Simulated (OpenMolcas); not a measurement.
Multiconfigurational calculation for Cr²⁺

- system: Cr²⁺.
- method: state-averaged SS-CASPT2, IPEA shift 0.25, sigma2 shift 0.3 hartree, closed shells 3s 3p correlated, active space 4 electrons in the shell 3d, basis ANO-RCC-VTZP, DKH2 scalar Hamiltonian, spin-orbit coupling by RASSI with atomic mean-field integrals (OpenMolcas)

## The input
```
&GATEWAY
Coord
1

Cr 0.0 0.0 0.0
Basis=ANO-RCC-VTZP
Group=XYZ
NoMove
AngMom=0.0 0.0 0.0
AMFI
&SEWARD
&RASSCF
FileOrb=start.orb
Symmetry=1
Spin=5
nActEl=4 0 0
Inactive=3 6
Ras2=5 0
CIRoot=5 5 1
SDav=5
CIMx=300
Iter=120 100
PrWF=0.3
OrbListing=Nothing
MaxOrb=0
Atom
>>> COPY $Project.JobIph JOB001
&RASSCF
FileOrb=start.orb
Symmetry=1
Spin=3
nActEl=4 0 0
Inactive=3 6
Ras2=5 0
CIRoot=45 45 1
SDav=45
CIMx=300
Iter=120 100
PrWF=0.3
OrbListing=Nothing
MaxOrb=0
Atom
>>> COPY $Project.JobIph JOB002
&RASSCF
FileOrb=start.orb
Symmetry=1
Spin=1
nActEl=4 0 0
Inactive=3 6
Ras2=5 0
CIRoot=50 50 1
SDav=50
CIMx=300
Iter=120 100
PrWF=0.3
OrbListing=Nothing
MaxOrb=0
Atom
>>> COPY $Project.JobIph JOB003
&RASSI
NrOfJobIphs=3 5 45 50
1 2 3 4 5
1 2 3 4 5 6 7 8 9 10 11 12 13 14 15 16 17 18 19 20 21 22 23 24 25 26 27
28 29 30 31 32 33 34 35 36 37 38 39 40 41 42 43 44 45
1 2 3 4 5 6 7 8 9 10 11 12 13 14 15 16 17 18 19 20 21 22 23 24 25 26 27
28 29 30 31 32 33 34 35 36 37 38 39 40 41 42 43 44 45 46 47 48 49 50
IphNames
JOB001
JOB002
JOB003
EJob
SpinOrbit
DIPRint=1.0
SOCoupling=1000.0
Subsets=2
MEES
Property=10
'ANGMOM' 1 'ANGMOM' 2 'ANGMOM' 3 'MLTPL  1' 1 'MLTPL  1' 2 'MLTPL  1' 3
'AMFI' 1 'AMFI' 2 'AMFI' 3 'MLTPL  2' 6
SOProperty=3
'ANGMOM' 1 'ANGMOM' 2 'ANGMOM' 3
>>> COPY JOB001 $Project.JobIph
&CASPT2
Multistate=5 1 2 3 4 5
Frozen=2 3
IPEA=0.25
Sig2=0.3
MaxIter=60
WThr=0.0 0.3 0.05
PrWF=0.5
NoMix
>>> COPY JOB002 $Project.JobIph
&CASPT2
Multistate=45 1 2 3 4 5 6 7 8 9 10 11 12 13 14 15 16 17 18 19 20 21 22
23 24 25 26 27 28 29 30 31 32 33 34 35 36 37 38 39 40 41 42 43 44 45
Frozen=2 3
IPEA=0.25
Sig2=0.3
MaxIter=60
WThr=0.0 0.3 0.05
PrWF=0.5
NoMix
>>> COPY JOB003 $Project.JobIph
&CASPT2
Multistate=50 1 2 3 4 5 6 7 8 9 10 11 12 13 14 15 16 17 18 19 20 21 22
23 24 25 26 27 28 29 30 31 32 33 34 35 36 37 38 39 40 41 42 43 44 45 46
47 48 49 50
Frozen=2 3
IPEA=0.25
Sig2=0.3
MaxIter=60
WThr=0.0 0.3 0.05
PrWF=0.5
NoMix
```

The file start.orb holds starting orbitals from an earlier step. A driver script formed the levels outside the program, from RASSI's spin-orbit matrix and the CASPT2 energies (for multi-state variants, the effective Hamiltonian), averaged over the components of each term or state. The log and the time are those of the CASPT2 step.

Command:
```bash
OMP_NUM_THREADS=1 MOLCAS_MEM=1689 MOLCAS_PROJECT=a pymolcas a.inp > a.log  # once for each step of the input, in one work folder
```

## The program's output (extracts)
```
--- CASPT2 ---
Orbital specifications:
      -----------------------

      Symmetry species                           1   2
                                                ag  au
      Frozen orbitals                            2   3
      Inactive orbitals                          1   3
      Active orbitals                            5   0
      Secondary orbitals                        22  23
      Deleted orbitals                           0   0
      Number of basis functions                 30  29
Type of calculation                        MS-CASPT2
      Fock operator                              state-specific
      IPEA shift                                 0.25
      Real shift                                 0.00
      Imaginary shift                            0.00
      Sigma^2 regularizer                        0.30
      The input orbitals will be transformed to quasi-canonical
Reference energy:       -1048.8702984308
      E2 (Non-variational):      -0.3821615622
      Shift correction:          -0.0000002826
      E2 (Variational):          -0.3821618448
      Total energy:           -1049.2524602756
      Residual norm:              0.0000002168
      Reference weight:           0.94773
      Contributions to the CASPT2 correlation energy
      Active & Virtual Only:         -0.0473651132
      One Inactive Excited:          -0.1889965444
      Two Inactive Excited:          -0.1457999047
Reference energy:       -1048.8702984308
      E2 (Non-variational):      -0.3821840108
      Shift correction:          -0.0000002919
      E2 (Variational):          -0.3821843026
      Total energy:           -1049.2524827334
      Residual norm:              0.0000002588
      Reference weight:           0.94772
      Contributions to the CASPT2 correlation energy
      Active & Virtual Only:         -0.0473649383
      One Inactive Excited:          -0.1890200212
      Two Inactive Excited:          -0.1457990513
::    CASPT2 Root  1     Total energy:  -1049.25246028
::    CASPT2 Root  2     Total energy:  -1049.25248273
::    CASPT2 Root  3     Total energy:  -1049.25247461
::    CASPT2 Root  4     Total energy:  -1049.25253201
::    CASPT2 Root  5     Total energy:  -1049.25243660
::    MS-CASPT2 Root  1     Total energy:  -1049.25253414
::    MS-CASPT2 Root  2     Total energy:  -1049.25249978
::    MS-CASPT2 Root  3     Total energy:  -1049.25247380
::    MS-CASPT2 Root  4     Total energy:  -1049.25245019
::    MS-CASPT2 Root  5     Total energy:  -1049.25242831
--- CASPT2 ---
Orbital specifications:
      -----------------------

      Symmetry species                           1   2
                                                ag  au
      Frozen orbitals                            2   3
      Inactive orbitals                          1   3
      Active orbitals                            5   0
      Secondary orbitals                        22  23
      Deleted orbitals                           0   0
      Number of basis functions                 30  29
Type of calculation                        MS-CASPT2
      Fock operator                              state-specific
      IPEA shift                                 0.25
      Real shift                                 0.00
      Imaginary shift                            0.00
      Sigma^2 regularizer                        0.30
      The input orbitals will be transformed to quasi-canonical
Reference energy:       -1048.7796278228
      E2 (Non-variational):      -0.3939178444
      Shift correction:          -0.0000042119
      E2 (Variational):          -0.3939220563
      Total energy:           -1049.1735498791
      Residual norm:              0.0000001728
      Reference weight:           0.94330
      Contributions to the CASPT2 correlation energy
      Active & Virtual Only:         -0.0534013828
      One Inactive Excited:          -0.1984753979
      Two Inactive Excited:          -0.1420410637
Reference energy:       -1048.7796278228
      E2 (Non-variational):      -0.3938688240
      Shift correction:          -0.0000052330
      E2 (Variational):          -0.3938740570
      Total energy:           -1049.1735018798
      Residual norm:              0.0000002108
      Reference weight:           0.94333
      Contributions to the CASPT2 correlation energy
      Active & Virtual Only:         -0.0534204621
      One Inactive Excited:          -0.1984239228
      Two Inactive Excited:          -0.1420244391
::    CASPT2 Root  1     Total energy:  -1049.17354988
::    CASPT2 Root  2     Total energy:  -1049.17350188
::    CASPT2 Root  3     Total energy:  -1049.17343460
::    CASPT2 Root  4     Total energy:  -1049.17352962
::    CASPT2 Root  5     Total energy:  -1049.17349113
::    CASPT2 Root  6     Total energy:  -1049.17353625
::    CASPT2 Root  7     Total energy:  -1049.17343922
::    CASPT2 Root  8     Total energy:  -1049.17382459
::    CASPT2 Root  9     Total energy:  -1049.17350736
::    CASPT2 Root 10     Total energy:  -1049.17345989
::    CASPT2 Root 11     Total energy:  -1049.17349050
::    CASPT2 Root 12     Total energy:  -1049.17433443
::    CASPT2 Root 13     Total energy:  -1049.17433588
::    CASPT2 Root 14     Total energy:  -1049.17433576
::    CASPT2 Root 15     Total energy:  -1049.16881303
::    CASPT2 Root 16     Total energy:  -1049.16827876
::    CASPT2 Root 17     Total energy:  -1049.16823500
::    CASPT2 Root 18     Total energy:  -1049.16862831
::    CASPT2 Root 19     Total energy:  -1049.16816235
::    CASPT2 Root 20     Total energy:  -1049.16849294
::    CASPT2 Root 21     Total energy:  -1049.16882168
::    CASPT2 Root 22     Total energy:  -1049.15677953
::    CASPT2 Root 23     Total energy:  -1049.15682957
::    CASPT2 Root 24     Total energy:  -1049.15734943
::    CASPT2 Root 25     Total energy:  -1049.15708327
::    CASPT2 Root 26     Total energy:  -1049.15680181
::    CASPT2 Root 27     Total energy:  -1049.15683608
::    CASPT2 Root 28     Total energy:  -1049.15683077
::    CASPT2 Root 29     Total energy:  -1049.15682324
::    CASPT2 Root 30     Total energy:  -1049.15689453
--- CASPT2 ---
Orbital specifications:
      -----------------------

      Symmetry species                           1   2
                                                ag  au
      Frozen orbitals                            2   3
      Inactive orbitals                          1   3
      Active orbitals                            5   0
      Secondary orbitals                        22  23
      Deleted orbitals                           0   0
      Number of basis functions                 30  29
Type of calculation                        MS-CASPT2
      Fock operator                              state-specific
      IPEA shift                                 0.25
      Real shift                                 0.00
      Imaginary shift                            0.00
      Sigma^2 regularizer                        0.30
      The input orbitals will be transformed to quasi-canonical
Reference energy:       -1048.7346300138
      E2 (Non-variational):      -0.3983802868
      Shift correction:          -0.0000043766
      E2 (Variational):          -0.3983846635
      Total energy:           -1049.1330146773
      Residual norm:              0.0000001394
      Reference weight:           0.94220
      Contributions to the CASPT2 correlation energy
      Active & Virtual Only:         -0.0554637500
      One Inactive Excited:          -0.2033835407
      Two Inactive Excited:          -0.1395329961
Reference energy:       -1048.7346300138
      E2 (Non-variational):      -0.3983799603
      Shift correction:          -0.0000131789
      E2 (Variational):          -0.3983931392
      Total energy:           -1049.1330231531
      Residual norm:              0.0000002069
      Reference weight:           0.94211
      Contributions to the CASPT2 correlation energy
      Active & Virtual Only:         -0.0554532480
      One Inactive Excited:          -0.2033729354
      Two Inactive Excited:          -0.1395537769
::    CASPT2 Root  1     Total energy:  -1049.13301468
::    CASPT2 Root  2     Total energy:  -1049.13302315
::    CASPT2 Root  3     Total energy:  -1049.13358850
::    CASPT2 Root  4     Total energy:  -1049.13357349
::    CASPT2 Root  5     Total energy:  -1049.13408505
::    CASPT2 Root  6     Total energy:  -1049.13355404
::    CASPT2 Root  7     Total energy:  -1049.13315932
::    CASPT2 Root  8     Total energy:  -1049.13391759
::    CASPT2 Root  9     Total energy:  -1049.13329412
::    CASPT2 Root 10     Total energy:  -1049.13419490
::    CASPT2 Root 11     Total energy:  -1049.13358120
::    CASPT2 Root 12     Total energy:  -1049.13325057
::    CASPT2 Root 13     Total energy:  -1049.13373020
::    CASPT2 Root 14     Total energy:  -1049.13670865
::    CASPT2 Root 15     Total energy:  -1049.13621044
::    CASPT2 Root 16     Total energy:  -1049.13523740
::    CASPT2 Root 17     Total energy:  -1049.13609859
::    CASPT2 Root 18     Total energy:  -1049.13639866
::    CASPT2 Root 19     Total energy:  -1049.13577425
::    CASPT2 Root 20     Total energy:  -1049.13580443
::    CASPT2 Root 21     Total energy:  -1049.13585520
::    CASPT2 Root 22     Total energy:  -1049.13545946
::    CASPT2 Root 23     Total energy:  -1049.12643787
::    CASPT2 Root 24     Total energy:  -1049.10304219
::    CASPT2 Root 25     Total energy:  -1049.10308728
::    CASPT2 Root 26     Total energy:  -1049.10309143
::    CASPT2 Root 27     Total energy:  -1049.10311102
::    CASPT2 Root 28     Total energy:  -1049.10318301
::    CASPT2 Root 29     Total energy:  -1049.08218138
::    CASPT2 Root 30     Total energy:  -1049.08194000
```

## Spin-orbit levels, grouped by J and assigned

| Configuration | Level | E (eV) | LS purity (%) | Landé g |
| --- | --- | --- | --- | --- |
| 3d⁴ | ⁵D₀ | 0 | 100 | – |
| 3d⁴ | ⁵D₁ | 0.008172 | 100 | 1.501 |
| 3d⁴ | ⁵D₂ | 0.02418 | 100 | 1.501 |
| 3d⁴ | ⁵D₃ | 0.04745 | 100 | 1.501 |
| 3d⁴ | ⁵D₄ | 0.07730 | 100 | 1.501 |
| 3d⁴ | ³P₀ | 2.083 | 100 | – |
| 3d⁴ | ³P₁ | 2.131 | 100 | 1.501 |
| 3d⁴ | ³H₄ | 2.174 | 99 | 0.802 |
| 3d⁴ | ³H₅ | 2.191 | 99 | 1.034 |
| 3d⁴ | ³H₆ | 2.210 | 100 | 1.167 |
| 3d⁴ | ³P₂ | 2.218 | 100 | 1.501 |
| 3d⁴ | ³F₂ | 2.320 | 100 | 0.666 |
| 3d⁴ | ³F₃ | 2.327 | 99 | 1.079 |
| 3d⁴ | ³F₄ | 2.337 | 98 | 1.246 |
| 3d⁴ | ³G₃ | 2.630 | 99 | 0.754 |
| 3d⁴ | ³G₄ | 2.650 | 98 | 1.052 |
| 3d⁴ | ³G₅ | 2.669 | 99 | 1.200 |
| 3d⁴ | ¹G₄ | 3.225 | 99 | 1.000 |
| 3d⁴ | ³D₃ | 3.277 | 100 | 1.334 |
| 3d⁴ | ³D₂ | 3.284 | 100 | 1.167 |
| 3d⁴ | ¹I₆ | 3.286 | 100 | 1.000 |
| 3d⁴ | ³D₁ | 3.291 | 100 | 0.499 |
| 3d⁴ | ¹S₀ | 3.482 | 100 | – |
| 3d⁴ | ¹D₂ | 4.115 | 100 | 1.000 |
| 3d⁴ | ¹F₃ | 4.686 | 100 | 1.000 |
| 3d⁴ | ³F₄ | 5.581 | 100 | 1.250 |
| 3d⁴ | ³P₂ | 5.582 | 100 | 1.499 |
| 3d⁴ | ³F₂ | 5.586 | 100 | 0.668 |
| 3d⁴ | ³F₃ | 5.586 | 100 | 1.083 |
| 3d⁴ | ³P₁ | 5.640 | 100 | 1.501 |
| 3d⁴ | ³P₀ | 5.669 | 100 | – |
| 3d⁴ | ¹G₄ | 6.387 | 100 | 1.000 |
| 3d⁴ | ¹D₂ | 8.500 | 100 | 1.000 |
| 3d⁴ | ¹S₀ | 10.85 | 100 | – |

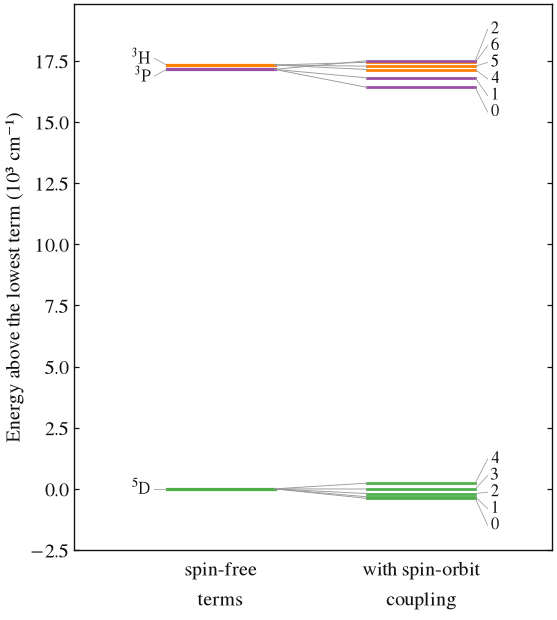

Terms of Cr²⁺ without and with spin-orbit coupling; numbers at the right are J. ⁵D (at 0) splits over 623 cm⁻¹ into J = 0, 1, 2, 3, 4 from the bottom up (normal); ³P (at 17,200 cm⁻¹) splits over 1,090 cm⁻¹ into J = 0, 1, 2 from the bottom up (normal); ³H (at 17,300 cm⁻¹) splits over 294 cm⁻¹ into J = 4, 5, 6 from the bottom up (normal). The ground level lies 389 cm⁻¹ below the lowest term.

## Key numbers

- outcome: converged; degenerate states are split by up to 396 cm⁻¹
- lowest level: 3d⁴ ⁵D₀
- first excited level: 3d⁴ ⁵D₁, 66 cm⁻¹ (measured: 62)
- energy of the lowest spin-free term: −1049.25248 hartree
- energy of the lowest spin-orbit level: −1049.25425 hartree
- CASPT2 correlation energy: −0.3822 hartree
- largest spread among components of a term: 396.0 cm⁻¹
- lowest reference weight: 0.924
- hardware: 1 thread of Intel Xeon @ 2.90GHz (Ice Lake), 64 GiB of memory available, shared host
- wall time: 21 s

## Remarks

The components of ³F, which symmetry makes degenerate, are split by 396 cm⁻¹ in CASPT2, and those of 9 more by over 50 cm⁻¹. This is an artefact; the levels of such states rest on averages and are uncertain by about as much. The run is of multi-state type; this report uses its single-state energies.
